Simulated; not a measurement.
**SiH₃O (doublet): wB97M-V, B2PLYP over a scan of the distance O1–H3 along a hydrogen transfer, cc-pVDZ**

How well do these functionals follow the top wave-function level for SiH₃O (doublet) over a scan of the distance O1–H3 along a hydrogen transfer?

Method: cc-pVDZ, all electrons in the functionals, frozen cores in the correlation of double hybrids and RPA; program: unnamed code, Gaussian basis.

The runs, in order: wB97M-V, B2PLYP, at 0.892 Å; 0.960 Å; 1.058 Å; 1.157 Å; 1.255 Å; 1.354 Å; 1.453 Å; 1.551 Å; 1.650 Å.

8 further runs of the same task are left out: 1 for a mislabelled method, 7 that didn't finish.

## Step 1: The geometry

The geometry derives from fragments relaxed apart (PBE0/def2-TZVP) and kept rigid, so it is no stationary point. A hydrogen atom is moved between rigid fragments.

5 atoms, charge 0, spin multiplicity 2.

Atoms are counted from 1 here; the program's logs count them from 0.

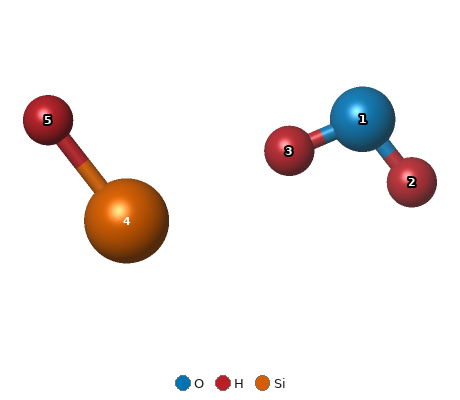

The geometry (oxygen blue, hydrogen red, silicon orange); atoms are numbered from 1 in the order of the file.

No dispersion term is added; wB97M-V holds VV10 nonlocal correlation.

The geometry shown and the zero of energy belong to the point 0.960 Å. The yardstick, UCCSDT(Q), and other wave-function levels (R restricted, U unrestricted, valence and pair active spaces) come from earlier runs.

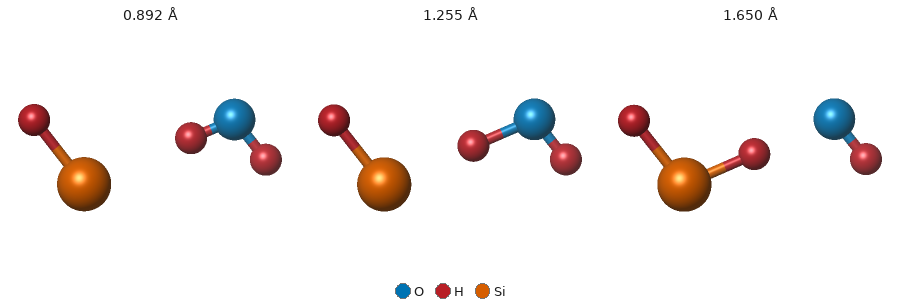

Three points of the scan; sticks are drawn by distance.

## Step 2: wB97M-V, 0.892 Å

Input file in.yaml:

```yaml
crystal:
  periodic: [false, false, false]
  atoms:
    - {symbol: O, position_ang: [-1.930558, 0.011831, 0.000000]}
    - {symbol: H, position_ang: [-2.179867, 0.938406, 0.000000]}
    - {symbol: H, position_ang: [-1.038558, 0.011831, 0.000000]}
    - {symbol: Si, position_ang: [1.159442, 0.011831, 0.000000]}
    - {symbol: H, position_ang: [1.555877, -1.467683, 0.000000]}
basis:
  gaussian: {orbitals: cc-pVDZ}
magnetization: {spin_polarized: true, initial_magnetization: 1}
hamiltonian: {xc: {name: wB97M-V}}
output: {forces: true, orbitals: {seedname: orbitals}}
```

Started as:

```bash
$ dft run in.yaml --threads 1 --pin off --events-out ev --progress --plain --max-ram 2393MiB
```

The program printed, shortened:

```text
Functional definition: wB97M-V
  name "wB97M-V"
  cite "Mardirossian & Head-Gordon, J. Chem. Phys. 144, 214110 (2016) doi:10.1063/1.4952647"
  cite "Becke, J. Chem. Phys. 107, 8554 (1997) doi:10.1063/1.475007"
  cite "Vydrov & Van Voorhis, J. Chem. Phys. 133, 244103 (2010) doi:10.1063/1.3521275"
  # Of w^i u^j: cxij and so on, Table III.
[...]
  gx(w, u) = 1 - cx + cx01*u + cx10*w
  gss(w, u) = css00 + css04*u^4 + css10*w + css20*w^2 + css43*w^4*u^3
  gos(w, u) = cos00 + cos10*w + (cos20 + cos21*u)*w^2 + (cos60 + cos61*u)*w^6
[...]
      + integral(e_c_pw_mod_opposite_spin*gos(b97_w_opposite, b97_u_opposite)) + vv10(b, c)
444 factors; integrals over basis functions are off by at most 1.5e-3 eV
148 factors; integrals over basis functions are off by at most 1.3e-5 eV
[...]
mean field -9968.60491525 eV, -366.3394736722 hartree, gradient 4.1e-6 eV, S^2 0.751572; 1 other end points of the search recorded, 0 dependent functions left out
[...]
reference -9968.60494831 eV, -366.3394748874 hartree; 13, 12 occupied and 34, 35 virtual orbitals, 444 factors
Total energy: -9968.60494831 eV, -366.3394748874 hartree
Atom 0 at    -1.930558     0.011831     0.000000 Å, force    -5.506696    -0.391916    -0.000000 eV/Å
Atom 1 at    -2.179867     0.938406     0.000000 Å, force     0.015436     0.326592    -0.000000 eV/Å
Atom 2 at    -1.038558     0.011831     0.000000 Å, force     4.845290     0.048919     0.000000 eV/Å
Atom 3 at     1.159442     0.011831     0.000000 Å, force     0.636119     0.049646    -0.000000 eV/Å
Atom 4 at     1.555877    -1.467683     0.000000 Å, force     0.009851    -0.033240     0.000000 eV/Å
Dipole moment:     0.275395     0.262998     0.000000 e Å
```

Wall time 9 s (1 thread of Intel Xeon 6975P-C, shared host).

From the report: ⟨S²⟩ of the determinant 0.752 (pure doublet: 0.75).

## Step 3: wB97M-V, 0.960 Å

Input file in.yaml:

```yaml
crystal:
  periodic: [false, false, false]
  atoms:
    - {symbol: O, position_ang: [-1.932003, 0.011831, 0.000000]}
    - {symbol: H, position_ang: [-2.181312, 0.938406, 0.000000]}
    - {symbol: H, position_ang: [-0.972474, 0.011831, 0.000000]}
    - {symbol: Si, position_ang: [1.157997, 0.011831, 0.000000]}
    - {symbol: H, position_ang: [1.554432, -1.467683, 0.000000]}
basis:
  gaussian: {orbitals: cc-pVDZ}
magnetization: {spin_polarized: true, initial_magnetization: 1}
hamiltonian: {xc: {name: wB97M-V}}
output: {orbitals: {seedname: orbitals}}
```

Launched as before.

The program printed, shortened:

```text
Functional definition: wB97M-V
  name "wB97M-V"
  cite "Mardirossian & Head-Gordon, J. Chem. Phys. 144, 214110 (2016) doi:10.1063/1.4952647"
  cite "Becke, J. Chem. Phys. 107, 8554 (1997) doi:10.1063/1.475007"
  cite "Vydrov & Van Voorhis, J. Chem. Phys. 133, 244103 (2010) doi:10.1063/1.3521275"
  # Of w^i u^j: cxij and so on, Table III.
[...]
  gx(w, u) = 1 - cx + cx01*u + cx10*w
  gss(w, u) = css00 + css04*u^4 + css10*w + css20*w^2 + css43*w^4*u^3
  gos(w, u) = cos00 + cos10*w + (cos20 + cos21*u)*w^2 + (cos60 + cos61*u)*w^6
[...]
      + integral(e_c_pw_mod_opposite_spin*gos(b97_w_opposite, b97_u_opposite)) + vv10(b, c)
445 factors; integrals over basis functions are off by at most 1.4e-3 eV
148 factors; integrals over basis functions are off by at most 1.2e-5 eV
[...]
mean field -9968.76893508 eV, -366.3455012899 hartree, gradient 3.5e-6 eV, S^2 0.751757; 1 other end points of the search recorded, 0 dependent functions left out
reference -9968.76896818 eV, -366.3455025061 hartree; 13, 12 occupied and 34, 35 virtual orbitals, 445 factors
Total energy: -9968.76896818 eV, -366.3455025061 hartree
```

It took 4.8 s on 1 thread of Intel Xeon 6975P-C, shared host.

From the report: ⟨S²⟩ of the determinant 0.752 (pure doublet: 0.75).

## Step 4: wB97M-V, 1.058 Å

Input file in.yaml:

```yaml
crystal:
  periodic: [false, false, false]
  atoms:
    - {symbol: O, position_ang: [-1.934110, 0.011831, 0.000000]}
    - {symbol: H, position_ang: [-2.183419, 0.938406, 0.000000]}
    - {symbol: H, position_ang: [-0.876110, 0.011831, 0.000000]}
    - {symbol: Si, position_ang: [1.155890, 0.011831, 0.000000]}
    - {symbol: H, position_ang: [1.552325, -1.467683, 0.000000]}
basis:
  gaussian: {orbitals: cc-pVDZ}
magnetization: {spin_polarized: true, initial_magnetization: 1}
hamiltonian: {xc: {name: wB97M-V}}
output: {forces: true, orbitals: {seedname: orbitals}}
```

Same command.

The program printed, shortened:

```text
Functional definition: wB97M-V
  name "wB97M-V"
  cite "Mardirossian & Head-Gordon, J. Chem. Phys. 144, 214110 (2016) doi:10.1063/1.4952647"
  cite "Becke, J. Chem. Phys. 107, 8554 (1997) doi:10.1063/1.475007"
  cite "Vydrov & Van Voorhis, J. Chem. Phys. 133, 244103 (2010) doi:10.1063/1.3521275"
  # Of w^i u^j: cxij and so on, Table III.
[...]
  gx(w, u) = 1 - cx + cx01*u + cx10*w
  gss(w, u) = css00 + css04*u^4 + css10*w + css20*w^2 + css43*w^4*u^3
  gos(w, u) = cos00 + cos10*w + (cos20 + cos21*u)*w^2 + (cos60 + cos61*u)*w^6
[...]
      + integral(e_c_pw_mod_opposite_spin*gos(b97_w_opposite, b97_u_opposite)) + vv10(b, c)
445 factors; integrals over basis functions are off by at most 1.5e-3 eV
148 factors; integrals over basis functions are off by at most 1.2e-5 eV
[...]
mean field -9968.61452599 eV, -366.3398268605 hartree, gradient 3.5e-6 eV, S^2 0.752418; 1 other end points of the search recorded, 0 dependent functions left out
[...]
reference -9968.61455914 eV, -366.3398280789 hartree; 13, 12 occupied and 34, 35 virtual orbitals, 445 factors
Total energy: -9968.61455914 eV, -366.3398280789 hartree
Atom 0 at    -1.934110     0.011831     0.000000 Å, force     2.147363    -0.776289    -0.000000 eV/Å
Atom 1 at    -2.183419     0.938406     0.000000 Å, force     0.190419     0.501402    -0.000000 eV/Å
Atom 2 at    -0.876110     0.011831     0.000000 Å, force    -3.032270     0.244222     0.000000 eV/Å
Atom 3 at     1.155890     0.011831     0.000000 Å, force     0.722281     0.057354    -0.000000 eV/Å
Atom 4 at     1.552325    -1.467683     0.000000 Å, force    -0.027792    -0.026690    -0.000000 eV/Å
Dipole moment:     0.364351     0.253454    -0.000000 e Å
```

Run time: 4.7 s. Hardware: 1 thread of Intel Xeon 6975P-C, shared host.

From the report: ⟨S²⟩ of the determinant 0.752 (pure doublet: 0.75).

From 0.960 Å: +3.6 kcal/mol.

## Step 5: wB97M-V, 1.157 Å

Input file in.yaml:

```yaml
crystal:
  periodic: [false, false, false]
  atoms:
    - {symbol: O, position_ang: [-1.936228, 0.011831, 0.000000]}
    - {symbol: H, position_ang: [-2.185537, 0.938406, 0.000000]}
    - {symbol: H, position_ang: [-0.779228, 0.011831, 0.000000]}
    - {symbol: Si, position_ang: [1.153772, 0.011831, 0.000000]}
    - {symbol: H, position_ang: [1.550207, -1.467683, 0.000000]}
basis:
  gaussian: {orbitals: cc-pVDZ}
magnetization: {spin_polarized: true, initial_magnetization: 1}
hamiltonian: {xc: {name: wB97M-V}}
output: {orbitals: {seedname: orbitals}}
```

Launched as before.

The program printed, shortened:

```text
Functional definition: wB97M-V
  name "wB97M-V"
  cite "Mardirossian & Head-Gordon, J. Chem. Phys. 144, 214110 (2016) doi:10.1063/1.4952647"
  cite "Becke, J. Chem. Phys. 107, 8554 (1997) doi:10.1063/1.475007"
  cite "Vydrov & Van Voorhis, J. Chem. Phys. 133, 244103 (2010) doi:10.1063/1.3521275"
  # Of w^i u^j: cxij and so on, Table III.
[...]
  gx(w, u) = 1 - cx + cx01*u + cx10*w
  gss(w, u) = css00 + css04*u^4 + css10*w + css20*w^2 + css43*w^4*u^3
  gos(w, u) = cos00 + cos10*w + (cos20 + cos21*u)*w^2 + (cos60 + cos61*u)*w^6
[...]
      + integral(e_c_pw_mod_opposite_spin*gos(b97_w_opposite, b97_u_opposite)) + vv10(b, c)
445 factors; integrals over basis functions are off by at most 1.6e-3 eV
148 factors; integrals over basis functions are off by at most 1.3e-5 eV
[...]
mean field -9968.24286833 eV, -366.3261686934 hartree, gradient 5.3e-6 eV, S^2 0.754247; 1 other end points of the search recorded, 0 dependent functions left out
reference -9968.24290156 eV, -366.3261699146 hartree; 13, 12 occupied and 34, 35 virtual orbitals, 445 factors
Total energy: -9968.24290156 eV, -366.3261699146 hartree
```

It took 4.2 s on 1 thread of Intel Xeon 6975P-C, shared host.

From the report: ⟨S²⟩ of the determinant 0.754 (pure doublet: 0.75).

From 0.960 Å: +12.1 kcal/mol.

## Step 6: wB97M-V, 1.255 Å

Input file in.yaml:

```yaml
crystal:
  periodic: [false, false, false]
  atoms:
    - {symbol: O, position_ang: [-1.938325, 0.011831, 0.000000]}
    - {symbol: H, position_ang: [-2.187634, 0.938406, 0.000000]}
    - {symbol: H, position_ang: [-0.683325, 0.011831, 0.000000]}
    - {symbol: Si, position_ang: [1.151675, 0.011831, 0.000000]}
    - {symbol: H, position_ang: [1.548110, -1.467683, 0.000000]}
basis:
  gaussian: {orbitals: cc-pVDZ}
magnetization: {spin_polarized: true, initial_magnetization: 1}
hamiltonian: {xc: {name: wB97M-V}}
output: {orbitals: {seedname: orbitals}}
```

Same command.

The program printed, shortened:

```text
Functional definition: wB97M-V
  name "wB97M-V"
  cite "Mardirossian & Head-Gordon, J. Chem. Phys. 144, 214110 (2016) doi:10.1063/1.4952647"
  cite "Becke, J. Chem. Phys. 107, 8554 (1997) doi:10.1063/1.475007"
  cite "Vydrov & Van Voorhis, J. Chem. Phys. 133, 244103 (2010) doi:10.1063/1.3521275"
  # Of w^i u^j: cxij and so on, Table III.
[...]
  gx(w, u) = 1 - cx + cx01*u + cx10*w
  gss(w, u) = css00 + css04*u^4 + css10*w + css20*w^2 + css43*w^4*u^3
  gos(w, u) = cos00 + cos10*w + (cos20 + cos21*u)*w^2 + (cos60 + cos61*u)*w^6
[...]
      + integral(e_c_pw_mod_opposite_spin*gos(b97_w_opposite, b97_u_opposite)) + vv10(b, c)
447 factors; integrals over basis functions are off by at most 1.4e-3 eV
148 factors; integrals over basis functions are off by at most 1.2e-5 eV
[...]
mean field -9967.83578586 eV, -366.3112086887 hartree, gradient 5.8e-6 eV, S^2 0.758346; 1 other end points of the search recorded, 0 dependent functions left out
reference -9967.83581916 eV, -366.3112099125 hartree; 13, 12 occupied and 34, 35 virtual orbitals, 447 factors
Total energy: -9967.83581916 eV, -366.3112099125 hartree
```

Run time: 4.2 s. Hardware: 1 thread of Intel Xeon 6975P-C, shared host.

From the report: ⟨S²⟩ of the determinant 0.758 (pure doublet: 0.75).

From 0.960 Å: +21.5 kcal/mol.

## Step 7: wB97M-V, 1.354 Å

Input file in.yaml:

```yaml
crystal:
  periodic: [false, false, false]
  atoms:
    - {symbol: O, position_ang: [-1.940443, 0.011831, 0.000000]}
    - {symbol: H, position_ang: [-2.189752, 0.938406, 0.000000]}
    - {symbol: H, position_ang: [-0.586443, 0.011831, 0.000000]}
    - {symbol: Si, position_ang: [1.149557, 0.011831, 0.000000]}
    - {symbol: H, position_ang: [1.545992, -1.467683, 0.000000]}
basis:
  gaussian: {orbitals: cc-pVDZ}
magnetization: {spin_polarized: true, initial_magnetization: 1}
hamiltonian: {xc: {name: wB97M-V}}
output: {orbitals: {seedname: orbitals}}
```

Same command.

The program printed, shortened:

```text
Functional definition: wB97M-V
  name "wB97M-V"
  cite "Mardirossian & Head-Gordon, J. Chem. Phys. 144, 214110 (2016) doi:10.1063/1.4952647"
  cite "Becke, J. Chem. Phys. 107, 8554 (1997) doi:10.1063/1.475007"
  cite "Vydrov & Van Voorhis, J. Chem. Phys. 133, 244103 (2010) doi:10.1063/1.3521275"
  # Of w^i u^j: cxij and so on, Table III.
[...]
  gx(w, u) = 1 - cx + cx01*u + cx10*w
  gss(w, u) = css00 + css04*u^4 + css10*w + css20*w^2 + css43*w^4*u^3
  gos(w, u) = cos00 + cos10*w + (cos20 + cos21*u)*w^2 + (cos60 + cos61*u)*w^6
[...]
      + integral(e_c_pw_mod_opposite_spin*gos(b97_w_opposite, b97_u_opposite)) + vv10(b, c)
445 factors; integrals over basis functions are off by at most 1.4e-3 eV
148 factors; integrals over basis functions are off by at most 1.2e-5 eV
[...]
mean field -9967.49657946 eV, -366.2987430833 hartree, gradient 2.9e-5 eV, S^2 0.763839; 1 other end points of the search recorded, 0 dependent functions left out
reference -9967.49661280 eV, -366.2987443086 hartree; 13, 12 occupied and 34, 35 virtual orbitals, 445 factors
Total energy: -9967.49661280 eV, -366.2987443086 hartree
```

Wall time 3.3 s (1 thread of Intel Xeon 6975P-C, shared host).

From the report: ⟨S²⟩ of the determinant 0.764 (pure doublet: 0.75).

From 0.960 Å: +29.3 kcal/mol.

## Step 8: wB97M-V, 1.453 Å

Input file in.yaml:

```yaml
crystal:
  periodic: [false, false, false]
  atoms:
    - {symbol: O, position_ang: [-1.942561, 0.011831, 0.000000]}
    - {symbol: H, position_ang: [-2.191870, 0.938406, 0.000000]}
    - {symbol: H, position_ang: [-0.489561, 0.011831, 0.000000]}
    - {symbol: Si, position_ang: [1.147439, 0.011831, 0.000000]}
    - {symbol: H, position_ang: [1.543873, -1.467683, 0.000000]}
basis:
  gaussian: {orbitals: cc-pVDZ}
magnetization: {spin_polarized: true, initial_magnetization: 1}
hamiltonian: {xc: {name: wB97M-V}}
output: {orbitals: {seedname: orbitals}}
```

Launched as before.

The program printed, shortened:

```text
Functional definition: wB97M-V
  name "wB97M-V"
  cite "Mardirossian & Head-Gordon, J. Chem. Phys. 144, 214110 (2016) doi:10.1063/1.4952647"
  cite "Becke, J. Chem. Phys. 107, 8554 (1997) doi:10.1063/1.475007"
  cite "Vydrov & Van Voorhis, J. Chem. Phys. 133, 244103 (2010) doi:10.1063/1.3521275"
  # Of w^i u^j: cxij and so on, Table III.
[...]
  gx(w, u) = 1 - cx + cx01*u + cx10*w
  gss(w, u) = css00 + css04*u^4 + css10*w + css20*w^2 + css43*w^4*u^3
  gos(w, u) = cos00 + cos10*w + (cos20 + cos21*u)*w^2 + (cos60 + cos61*u)*w^6
[...]
      + integral(e_c_pw_mod_opposite_spin*gos(b97_w_opposite, b97_u_opposite)) + vv10(b, c)
445 factors; integrals over basis functions are off by at most 1.5e-3 eV
148 factors; integrals over basis functions are off by at most 1.1e-5 eV
[...]
mean field -9967.27743423 eV, -366.2906896448 hartree, gradient 3.3e-5 eV, S^2 0.764898; 2 other end points of the search recorded, 0 dependent functions left out
reference -9967.27746755 eV, -366.2906908691 hartree; 13, 12 occupied and 34, 35 virtual orbitals, 445 factors
Total energy: -9967.27746755 eV, -366.2906908691 hartree
```

Wall time 3.2 s (1 thread of Intel Xeon 6975P-C, shared host).

From the report: ⟨S²⟩ of the determinant 0.765 (pure doublet: 0.75).

From 0.960 Å: +34.4 kcal/mol.

## Step 9: wB97M-V, 1.551 Å

Input file in.yaml:

```yaml
crystal:
  periodic: [false, false, false]
  atoms:
    - {symbol: O, position_ang: [-1.944658, 0.011831, 0.000000]}
    - {symbol: H, position_ang: [-2.193967, 0.938406, 0.000000]}
    - {symbol: H, position_ang: [-0.393658, 0.011831, 0.000000]}
    - {symbol: Si, position_ang: [1.145342, 0.011831, 0.000000]}
    - {symbol: H, position_ang: [1.541777, -1.467683, 0.000000]}
basis:
  gaussian: {orbitals: cc-pVDZ}
magnetization: {spin_polarized: true, initial_magnetization: 1}
hamiltonian: {xc: {name: wB97M-V}}
output: {forces: true, orbitals: {seedname: orbitals}}
```

Launched as before.

The program printed, shortened:

```text
Functional definition: wB97M-V
  name "wB97M-V"
  cite "Mardirossian & Head-Gordon, J. Chem. Phys. 144, 214110 (2016) doi:10.1063/1.4952647"
  cite "Becke, J. Chem. Phys. 107, 8554 (1997) doi:10.1063/1.475007"
  cite "Vydrov & Van Voorhis, J. Chem. Phys. 133, 244103 (2010) doi:10.1063/1.3521275"
  # Of w^i u^j: cxij and so on, Table III.
[...]
  gx(w, u) = 1 - cx + cx01*u + cx10*w
  gss(w, u) = css00 + css04*u^4 + css10*w + css20*w^2 + css43*w^4*u^3
  gos(w, u) = cos00 + cos10*w + (cos20 + cos21*u)*w^2 + (cos60 + cos61*u)*w^6
[...]
      + integral(e_c_pw_mod_opposite_spin*gos(b97_w_opposite, b97_u_opposite)) + vv10(b, c)
443 factors; integrals over basis functions are off by at most 1.5e-3 eV
148 factors; integrals over basis functions are off by at most 1.3e-5 eV
[...]
mean field -9967.13468542 eV, -366.2854437226 hartree, gradient 2.9e-5 eV, S^2 0.761043; 2 other end points of the search recorded, 0 dependent functions left out
[...]
reference -9967.13471864 eV, -366.2854449435 hartree; 13, 12 occupied and 34, 35 virtual orbitals, 443 factors
Total energy: -9967.13471864 eV, -366.2854449435 hartree
Atom 0 at    -1.944658     0.011831     0.000000 Å, force     0.505448    -1.215115    -0.000000 eV/Å
Atom 1 at    -2.193967     0.938406     0.000000 Å, force     0.087782     1.012628     0.000000 eV/Å
Atom 2 at    -0.393658     0.011831     0.000000 Å, force    -1.412024    -0.320018     0.000000 eV/Å
Atom 3 at     1.145342     0.011831     0.000000 Å, force     1.324534     0.613682    -0.000000 eV/Å
Atom 4 at     1.541777    -1.467683     0.000000 Å, force    -0.505741    -0.091177     0.000000 eV/Å
Dipole moment:     0.208736     0.213458    -0.000000 e Å
```

Wall time 3.6 s (1 thread of Intel Xeon 6975P-C, shared host).

From the report: ⟨S²⟩ of the determinant 0.761 (pure doublet: 0.75).

From 0.960 Å: +37.7 kcal/mol.

## Step 10: wB97M-V, 1.650 Å

Input file in.yaml:

```yaml
crystal:
  periodic: [false, false, false]
  atoms:
    - {symbol: O, position_ang: [-1.946776, 0.011831, 0.000000]}
    - {symbol: H, position_ang: [-2.196085, 0.938406, 0.000000]}
    - {symbol: H, position_ang: [-0.296776, 0.011831, 0.000000]}
    - {symbol: Si, position_ang: [1.143224, 0.011831, 0.000000]}
    - {symbol: H, position_ang: [1.539658, -1.467683, 0.000000]}
basis:
  gaussian: {orbitals: cc-pVDZ}
magnetization: {spin_polarized: true, initial_magnetization: 1}
hamiltonian: {xc: {name: wB97M-V}}
output: {forces: true, orbitals: {seedname: orbitals}}
```

The command is unchanged.

The program printed, shortened:

```text
Functional definition: wB97M-V
  name "wB97M-V"
  cite "Mardirossian & Head-Gordon, J. Chem. Phys. 144, 214110 (2016) doi:10.1063/1.4952647"
  cite "Becke, J. Chem. Phys. 107, 8554 (1997) doi:10.1063/1.475007"
  cite "Vydrov & Van Voorhis, J. Chem. Phys. 133, 244103 (2010) doi:10.1063/1.3521275"
  # Of w^i u^j: cxij and so on, Table III.
[...]
  gx(w, u) = 1 - cx + cx01*u + cx10*w
  gss(w, u) = css00 + css04*u^4 + css10*w + css20*w^2 + css43*w^4*u^3
  gos(w, u) = cos00 + cos10*w + (cos20 + cos21*u)*w^2 + (cos60 + cos61*u)*w^6
[...]
      + integral(e_c_pw_mod_opposite_spin*gos(b97_w_opposite, b97_u_opposite)) + vv10(b, c)
443 factors; integrals over basis functions are off by at most 1.5e-3 eV
148 factors; integrals over basis functions are off by at most 1.1e-5 eV
[...]
mean field -9966.95959510 eV, -366.2790092720 hartree, gradient 3.0e-5 eV, S^2 0.756993; 2 other end points of the search recorded, 0 dependent functions left out
[...]
reference -9966.95962819 eV, -366.2790104881 hartree; 13, 12 occupied and 34, 35 virtual orbitals, 443 factors
Total energy: -9966.95962819 eV, -366.2790104881 hartree
Atom 0 at    -1.946776     0.011831     0.000000 Å, force     0.078881    -1.209494     0.000000 eV/Å
Atom 1 at    -2.196085     0.938406     0.000000 Å, force     0.010268     1.053971    -0.000000 eV/Å
Atom 2 at    -0.296776     0.011831     0.000000 Å, force    -2.334072    -0.449860    -0.000000 eV/Å
Atom 3 at     1.143224     0.011831     0.000000 Å, force     2.801239     0.688660     0.000000 eV/Å
Atom 4 at     1.539658    -1.467683     0.000000 Å, force    -0.556316    -0.083277    -0.000000 eV/Å
Dipole moment:     0.072182     0.211676     0.000000 e Å
```

Wall time 4.2 s (1 thread of Intel Xeon 6975P-C, shared host).

From the report: ⟨S²⟩ of the determinant 0.757 (pure doublet: 0.75).

From 0.960 Å: +41.7 kcal/mol.

## Step 11: B2PLYP, 0.892 Å

Input file in.yaml:

```yaml
crystal:
  periodic: [false, false, false]
  atoms:
    - {symbol: O, position_ang: [-1.930558, 0.011831, 0.000000]}
    - {symbol: H, position_ang: [-2.179867, 0.938406, 0.000000]}
    - {symbol: H, position_ang: [-1.038558, 0.011831, 0.000000]}
    - {symbol: Si, position_ang: [1.159442, 0.011831, 0.000000]}
    - {symbol: H, position_ang: [1.555877, -1.467683, 0.000000]}
basis:
  gaussian: {orbitals: cc-pVDZ}
magnetization: {spin_polarized: true, initial_magnetization: 1}
hamiltonian: {xc: {name: B2PLYP}}
correlation: {electrons: outside_noble_gas}
```

The command is unchanged.

The program printed, shortened:

```text
Functional definition: B2PLYP
  name "B2PLYP"
  cite "Grimme, J. Chem. Phys. 124, 034108 (2006) doi:10.1063/1.2148954"
  cite "Becke, Phys. Rev. A 38, 3098 (1988) doi:10.1103/PhysRevA.38.3098"
  cite "Lee, Yang & Parr, Phys. Rev. B 37, 785 (1988) doi:10.1103/PhysRevB.37.785"
[...]
444 factors; integrals over basis functions are off by at most 1.5e-3 eV
[...]
mean field -9962.41981267 eV, -366.1121753448 hartree, gradient 6.7e-6 eV, S^2 0.758140; 4 other end points of the search recorded, 0 dependent functions left out
6 core orbitals not correlated: weight in the atoms' cores, before any rotation towards them, 1.000 or more for the frozen orbitals, at most 0.000 for the correlated occupied ones
reference -9962.41993770 eV, -366.1121799398 hartree; 7, 6 occupied and 34, 35 virtual orbitals, 444 factors
second order -8.88290266 eV of doubles, -0.00000000 eV of singles
Total energy: -9964.81832142 eV, -366.2003189157 hartree
```

Run time: 2.3 s. Hardware: 1 thread of Intel Xeon 6975P-C, shared host.

From the report: ⟨S²⟩ of the determinant 0.758 (pure doublet: 0.75).

(Continued in part 2 of 2.)
